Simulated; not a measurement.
# C3H3BCl2O2: single points with varied inputs, part 2 of 2

Gaussian basis; the settings change from run to run. The steps go on from the part before.

**6. SVWN5/aug-pcseg-2**

This run has charge -1, multiplicity 2, restricted open-shell orbitals, relativity set to none.

Input file in.yaml:

```yaml
crystal:
  periodic: [false, false, false]
  atoms:
    - {symbol: Cl, position_ang: [-1.002715, -1.572481, 1.963815]}
    - {symbol: B, position_ang: [0.425080, -0.751844, 1.181612]}
    - {symbol: Cl, position_ang: [2.008102, -1.027660, 2.006463]}
    - {symbol: O, position_ang: [0.147285, 0.726406, 1.159785]}
    - {symbol: C, position_ang: [-0.314761, 1.302857, 0.123363]}
    - {symbol: C, position_ang: [-0.457205, 0.680349, -1.102631]}
    - {symbol: C, position_ang: [0.048559, -0.601560, -1.211023]}
    - {symbol: O, position_ang: [0.526159, -1.258576, -0.231126]}
    - {symbol: H, position_ang: [-0.566145, 2.353700, 0.260592]}
    - {symbol: H, position_ang: [-0.845306, 1.207070, -1.959996]}
    - {symbol: H, position_ang: [0.096247, -1.115261, -2.170255]}
basis:
  gaussian: {orbitals: aug-pcseg-2}
total_charge: -1
magnetization: {spin_polarized: false, initial_magnetization: 1}
hamiltonian: {xc: {name: SVWN5}, pseudopotentials: {relativity: none}}
output: {forces: true}
```

Command:

```console
> dft run in.yaml --threads 4 --pin off --events-out ev --progress --plain --max-ram 11315MiB
```

The log of the run:

```text
Functional definition: SVWN5
  name "SVWN5"
  cite "Dirac, Proc. Camb. Phil. Soc. 26, 376 (1930) doi:10.1017/S0305004100016108"
  cite "Slater, Phys. Rev. 81, 385 (1951) doi:10.1103/PhysRev.81.385"
  cite "Vosko, Wilk & Nusair, Can. J. Phys. 58, 1200 (1980) doi:10.1139/p80-159"
  exchange = slater_x
  correlation = vwn5_c
2015 factors; their error is unknown
mean field evaluation 1: about -32829.6405 eV, gradient 6.5e1 eV
mean field evaluation 2: about -32693.7264 eV, gradient 1.8e2 eV
mean field evaluation 4: about -32838.6284 eV, gradient 2.1e1 eV
mean field evaluation 8: about -32839.6751 eV, gradient 2.2e-1 eV
mean field evaluation 16: about -32839.5894 eV, gradient 1.6e-3 eV
mean field evaluation 32: about -32837.3664 eV, gradient 1.8e1 eV
mean field evaluation 64: about -32839.3959 eV, gradient 1.4e0 eV
mean field evaluation 96: about -32837.9098 eV, gradient 4.5e0 eV
mean field -32839.58936854 eV, -1206.8326498207 hartree, gradient 2.3e-5 eV, S^2 0.750000; 12 other end points of the search recorded, 0 dependent functions left out
the calculation of the forces begins
reference -32839.58944436 eV, -1206.8326526070 hartree; 39, 38 occupied and 406, 407 virtual orbitals, 2015 factors
Total energy: -32839.58944436 eV, -1206.8326526070 hartree
Atom 0 at    -1.002715    -1.572481     1.963815 Å, force    -0.297451    -0.329501     0.389312 eV/Å
Atom 1 at     0.425080    -0.751844     1.181612 Å, force    -0.492552     1.364061    -2.080750 eV/Å
Atom 2 at     2.008102    -1.027660     2.006463 Å, force     0.350813    -0.185310     0.359939 eV/Å
Atom 3 at     0.147285     0.726406     1.159785 Å, force     1.545119    -2.367966     2.718340 eV/Å
Atom 4 at    -0.314761     1.302857     0.123363 Å, force    -1.328044     1.474733    -2.365275 eV/Å
Atom 5 at    -0.457205     0.680349    -1.102631 Å, force     0.563563    -0.322640     0.614677 eV/Å
Atom 6 at     0.048559    -0.601560    -1.211023 Å, force    -1.309108     1.381834    -2.430199 eV/Å
Atom 7 at     0.526159    -1.258576    -0.231126 Å, force     1.355748    -1.375213     3.413689 eV/Å
Atom 8 at    -0.566145     2.353700     0.260592 Å, force    -0.170754     0.335229     0.028642 eV/Å
Atom 9 at    -0.845306     1.207070    -1.959996 Å, force    -0.142996     0.197651    -0.321122 eV/Å
Atom 10 at     0.096247    -1.115261    -2.170255 Å, force    -0.074339    -0.172878    -0.327253 eV/Å
Dipole moment:     0.005721     0.141195    -0.199918 e Å
```

It took 40 s on 4 threads of Arm Neoverse V1, shared host; peak memory 1.6 GiB.

Largest force 3.922 eV/Å.

**7. r2SCAN0/pcseg-2**

Set apart from the defaults: atoms shaken by 0.15 Å, density fitting with cc-pVTZ-jkfit, relativity set to scalar.

Input file in.yaml:

```yaml
crystal:
  periodic: [false, false, false]
  atoms:
    - {symbol: Cl, position_ang: [-0.714388, -1.387585, 1.999180]}
    - {symbol: B, position_ang: [0.230210, -0.542131, 1.124751]}
    - {symbol: Cl, position_ang: [2.129239, -0.881832, 2.104994]}
    - {symbol: O, position_ang: [0.538060, 1.042895, 1.033476]}
    - {symbol: C, position_ang: [-0.292405, 1.175915, 0.121697]}
    - {symbol: C, position_ang: [-0.565642, 0.571480, -1.078427]}
    - {symbol: C, position_ang: [0.356559, -0.704861, -1.180083]}
    - {symbol: O, position_ang: [0.455575, -1.214993, 0.035469]}
    - {symbol: H, position_ang: [-0.444169, 2.317655, 0.262377]}
    - {symbol: H, position_ang: [-0.991118, 1.083939, -2.063614]}
    - {symbol: H, position_ang: [0.014000, -1.136457, -2.192977]}
basis:
  gaussian: {orbitals: pcseg-2, fitting: {mean_field: cc-pVTZ-jkfit}}
hamiltonian: {xc: {name: r2SCAN0}, pseudopotentials: {relativity: scalar}}
output: {forces: true}
```

Launched as before.

The log of the run:

```text
Functional definition: r2SCAN0
  name "r2SCAN0"
  cite "Bursch, Neugebauer, Ehlert & Grimme, J. Chem. Phys. 156, 134105 (2022) doi:10.1063/5.0086040"
  cite "Furness, Kaplan, Ning, Perdew & Sun, J. Phys. Chem. Lett. 11, 8208 (2020) doi:10.1021/acs.jpclett.0c02405"
  cite "Furness, Kaplan, Ning, Perdew & Sun, J. Phys. Chem. Lett. 11, 9248 (2020) doi:10.1021/acs.jpclett.0c03077"
  parent r2scan
  parameter a = 0.25
  parameter k0 = 0.174
  parameter k1 = 0.065
  parameter a1 = 4.9479
  exchange = (1 - a)*r2scan_x(k0 = k0, k1 = k1, a1 = a1) + a*exact_x
  correlation = r2scan_c
806 factors; integrals over basis functions are off by at most 9.4e-1 eV
mean field evaluation 1: about -33035.1156 eV, gradient 5.7e1 eV
mean field evaluation 2: about -33027.6756 eV, gradient 8.2e1 eV
mean field evaluation 4: about -33041.5552 eV, gradient 5.7e0 eV
mean field evaluation 8: about -33041.6229 eV, gradient 2.5e-1 eV
mean field evaluation 16: about -33041.6231 eV, gradient 1.7e-4 eV
mean field -33041.62308093 eV, -1214.2572518078 hartree, gradient 6.6e-5 eV, S^2 0.000000; 0 other end points of the search recorded, 0 dependent functions left out
the calculation of the forces begins
reference -33041.62309279 eV, -1214.2572522434 hartree; 38, 38 occupied and 252, 252 virtual orbitals, 806 factors
Total energy: -33041.62309279 eV, -1214.2572522434 hartree
Relativity: scalar
Atom 0 at    -0.714388    -1.387585     1.999180 Å, force    -6.952526    -3.272992     5.680831 eV/Å
Atom 1 at     0.230210    -0.542131     1.124751 Å, force     8.842832     5.319460     2.493807 eV/Å
Atom 2 at     2.129239    -0.881832     2.104994 Å, force    -0.180550     0.134612    -0.241824 eV/Å
Atom 3 at     0.538060     1.042895     1.033476 Å, force    -0.477706    -6.209852     1.910591 eV/Å
Atom 4 at    -0.292405     1.175915     0.121697 Å, force    -1.101143     9.300595    -2.317173 eV/Å
Atom 5 at    -0.565642     0.571480    -1.078427 Å, force     3.267168    -3.163636    -2.588505 eV/Å
Atom 6 at     0.356559    -0.704861    -1.180083 Å, force    -7.725950     3.559691     1.142445 eV/Å
Atom 7 at     0.455575    -1.214993     0.035469 Å, force     2.728586    -2.334076    -9.423445 eV/Å
Atom 8 at    -0.444169     2.317655     0.262377 Å, force    -1.754942    -1.438188    -1.422129 eV/Å
Atom 9 at    -0.991118     1.083939    -2.063614 Å, force     0.969934    -1.089588     2.929490 eV/Å
Atom 10 at     0.014000    -1.136457    -2.192977 Å, force     2.384298    -0.806025     1.835911 eV/Å
Dipole moment:    -1.002752     0.398905    -1.440122 e Å
```

Run time: 12 s. Hardware: 4 threads of Arm Neoverse V1, shared host; peak memory 0.66 GiB.

Largest force 10.617 eV/Å, dipole 8.64 D.

**8. B3LYP/6-31++G****

Input file in.yaml:

```yaml
crystal:
  periodic: [false, false, false]
  atoms:
    - {symbol: Cl, position_ang: [-1.002715, -1.572481, 1.963815]}
    - {symbol: B, position_ang: [0.425080, -0.751844, 1.181612]}
    - {symbol: Cl, position_ang: [2.008102, -1.027660, 2.006463]}
    - {symbol: O, position_ang: [0.147285, 0.726406, 1.159785]}
    - {symbol: C, position_ang: [-0.314761, 1.302857, 0.123363]}
    - {symbol: C, position_ang: [-0.457205, 0.680349, -1.102631]}
    - {symbol: C, position_ang: [0.048559, -0.601560, -1.211023]}
    - {symbol: O, position_ang: [0.526159, -1.258576, -0.231126]}
    - {symbol: H, position_ang: [-0.566145, 2.353700, 0.260592]}
    - {symbol: H, position_ang: [-0.845306, 1.207070, -1.959996]}
    - {symbol: H, position_ang: [0.096247, -1.115261, -2.170255]}
basis:
  gaussian: {orbitals: "6-31++G**"}
hamiltonian: {xc: {name: B3LYP}}
```

Launched as before.

The log of the run:

```text
Functional definition: B3LYP
  name "B3LYP"
  cite "Stephens, Devlin, Chabalowski & Frisch, J. Phys. Chem. 98, 11623 (1994) doi:10.1021/j100096a001"
  cite "Becke, Phys. Rev. A 38, 3098 (1988) doi:10.1103/PhysRevA.38.3098"
  cite "Lee, Yang & Parr, Phys. Rev. B 37, 785 (1988) doi:10.1103/PhysRevB.37.785"
  cite "Vosko, Wilk & Nusair, Can. J. Phys. 58, 1200 (1980) doi:10.1139/p80-159"
  parameter a0 = 0.2
  parameter ax = 0.72
  parameter ac = 0.81
  exchange = (1 - a0 - ax)*slater_x + ax*b88_x + a0*exact_x
  correlation = (1 - ac)*vwn_rpa_c + ac*lyp_c
1751 factors; their error is unknown
mean field evaluation 1: about -32971.1159 eV, gradient 6.1e1 eV
mean field evaluation 2: about -32966.1848 eV, gradient 8.0e1 eV
mean field evaluation 4: about -32978.8673 eV, gradient 4.9e0 eV
mean field evaluation 8: about -32978.9209 eV, gradient 6.4e-2 eV
mean field evaluation 16: about -32979.0363 eV, gradient 1.7e-4 eV
mean field -32979.03627361 eV, -1211.9572290615 hartree, gradient 3.0e-5 eV, S^2 0.000000; 0 other end points of the search recorded, 0 dependent functions left out
reference -32979.03662268 eV, -1211.9572418896 hartree; 38, 38 occupied and 140, 140 virtual orbitals, 1751 factors
Total energy: -32979.03662268 eV, -1211.9572418896 hartree
```

Wall time 4.4 s (4 threads of Arm Neoverse V1, shared host).

**9. BLYP/pcseg-2**

This run has atoms shaken by 0.03 Å, D4 dispersion.

Input file in.yaml:

```yaml
crystal:
  periodic: [false, false, false]
  atoms:
    - {symbol: Cl, position_ang: [-0.989492, -1.599134, 1.970598]}
    - {symbol: B, position_ang: [0.452894, -0.776327, 1.098597]}
    - {symbol: Cl, position_ang: [1.936629, -1.052903, 2.006730]}
    - {symbol: O, position_ang: [0.172448, 0.691913, 1.142961]}
    - {symbol: C, position_ang: [-0.315497, 1.233777, 0.073062]}
    - {symbol: C, position_ang: [-0.519825, 0.630702, -1.090141]}
    - {symbol: C, position_ang: [0.092858, -0.606166, -1.270984]}
    - {symbol: O, position_ang: [0.543500, -1.260036, -0.182106]}
    - {symbol: H, position_ang: [-0.545674, 2.392622, 0.266693]}
    - {symbol: H, position_ang: [-0.848486, 1.235075, -1.970943]}
    - {symbol: H, position_ang: [0.090718, -1.150708, -2.214167]}
basis:
  gaussian: {orbitals: pcseg-2}
hamiltonian: {xc: {name: BLYP}, dispersion: d4}
output: {forces: true}
```

The command is unchanged.

The log of the run:

```text
Functional definition: BLYP
  name "BLYP"
  cite "Becke, Phys. Rev. A 38, 3098 (1988) doi:10.1103/PhysRevA.38.3098"
  cite "Lee, Yang & Parr, Phys. Rev. B 37, 785 (1988) doi:10.1103/PhysRevB.37.785"
  parameter beta = 0.0042
  parameter a = 0.04918
  parameter b = 0.132
  parameter c = 0.2533
  parameter d = 0.349
  exchange = b88_x(beta = beta)
  correlation = lyp_c(a = a, b = b, c = c, d = d)
1662 factors; their error is unknown
mean field evaluation 1: about -32967.5199 eV, gradient 7.9e1 eV
mean field evaluation 2: about -32936.8747 eV, gradient 1.4e2 eV
mean field evaluation 4: about -32979.4059 eV, gradient 2.1e1 eV
mean field evaluation 8: about -32980.3665 eV, gradient 3.8e-1 eV
mean field evaluation 16: about -32980.2850 eV, gradient 4.7e-3 eV
mean field -32980.28495872 eV, -1212.0031173931 hartree, gradient 4.2e-5 eV, S^2 0.000000; 0 other end points of the search recorded, 0 dependent functions left out
the calculation of the forces begins
reference -32980.28536108 eV, -1212.0031321795 hartree; 38, 38 occupied and 252, 252 virtual orbitals, 1662 factors
Total energy: -32981.12632459 eV, -1212.0340370183 hartree
Atom 0 at    -0.989492    -1.599134     1.970598 Å, force    -0.517229    -0.142395    -0.026002 eV/Å
Atom 1 at     0.452894    -0.776327     1.098597 Å, force    -0.990714     0.509253     2.904538 eV/Å
Atom 2 at     1.936629    -1.052903     2.006730 Å, force     1.746723    -0.277747     0.821046 eV/Å
Atom 3 at     0.172448     0.691913     1.142961 Å, force    -0.286305     0.551734    -0.552602 eV/Å
Atom 4 at    -0.315497     1.233777     0.073062 Å, force    -0.200233     4.621933     4.096131 eV/Å
Atom 5 at    -0.519825     0.630702    -1.090141 Å, force     0.104124    -0.679673    -4.208426 eV/Å
Atom 6 at     0.092858    -0.606166    -1.270984 Å, force    -0.658490    -0.856431     2.073338 eV/Å
Atom 7 at     0.543500    -1.260036    -0.182106 Å, force    -0.021057    -0.643569    -5.285299 eV/Å
Atom 8 at    -0.545674     2.392622     0.266693 Å, force     0.328053    -2.350101    -0.703741 eV/Å
Atom 9 at    -0.848486     1.235075    -1.970943 Å, force     0.096399    -0.679290     0.764039 eV/Å
Atom 10 at     0.090718    -1.150708    -2.214167 Å, force     0.398728    -0.053713     0.116978 eV/Å
Dipole moment:    -0.257182     0.752926    -1.304559 e Å
```

Run time: 6.5 s. Hardware: 4 threads of Arm Neoverse V1, shared host.

Largest force 6.179 eV/Å, dipole 7.34 D.

**10. The runs in one table**

| level | charge | multiplicity | geometry | functions | energy (eV) | time |
| --- | --- | --- | --- | --- | --- | --- |
| B2PLYP/aug-cc-pVDZ | 0 | 1 | relaxed | 219 | -32965.162 | 8.5 s |
| r2SCAN0/STO-3G | 0 | 1 | relaxed | 51 | -32599.705 | 2.5 s |
| PBEsol/ANO-RCC-VTZP | 0 | 1 | shaken, point charge | 290 | -32977.683 | 10 s |
| SVWN5/6-31G* | 0 | 1 | relaxed | 134 | -32832.615 | 1.4 s |
| SVWN5/aug-pcseg-2 | -1 | 2 | relaxed | 445 | -32839.589 | 40 s |
| r2SCAN0/pcseg-2 | 0 | 1 | shaken | 290 | -33041.623 | 12 s |
| B3LYP/6-31++G** | 0 | 1 | relaxed | 178 | -32979.037 | 4.4 s |
| BLYP/pcseg-2 | 0 | 1 | shaken | 290 | -32981.126 | 6.5 s |

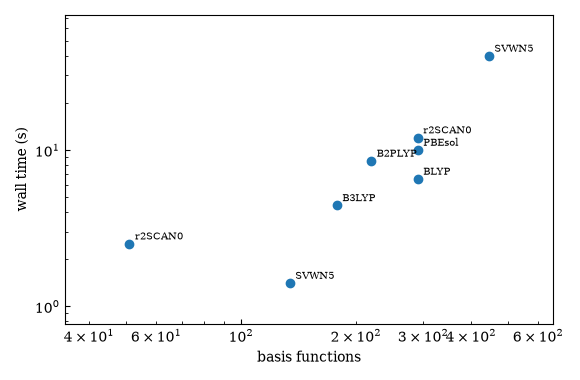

Wall time against the number of basis functions (shared host).

**11. Summary of results**

What follows sums up all 2 parts.

| quantity | value |
| --- | --- |
| runs | 8 |
| quickest | SVWN5/6-31G*, 1.4 s |
| slowest | SVWN5/aug-pcseg-2, 40 s |
| spread of total energies, same state and geometry | 379.3 eV |
| dipole, same state and geometry | 6.57 to 7.03 D |

What this shows: SVWN5/aug-pcseg-2 took 28 times as long as SVWN5/6-31G*. The jobs differ in tasks and options as well as level. Total energies at one charge and spin differ by 379 eV between levels, so only differences within one level mean anything. At the PBE0-D4/def2-TZVP geometry and in the same state, the sound runs without point charges leave forces up to 3.42 eV/Å (r2SCAN0/STO-3G), against 10.6 eV/Å where the atoms were moved.
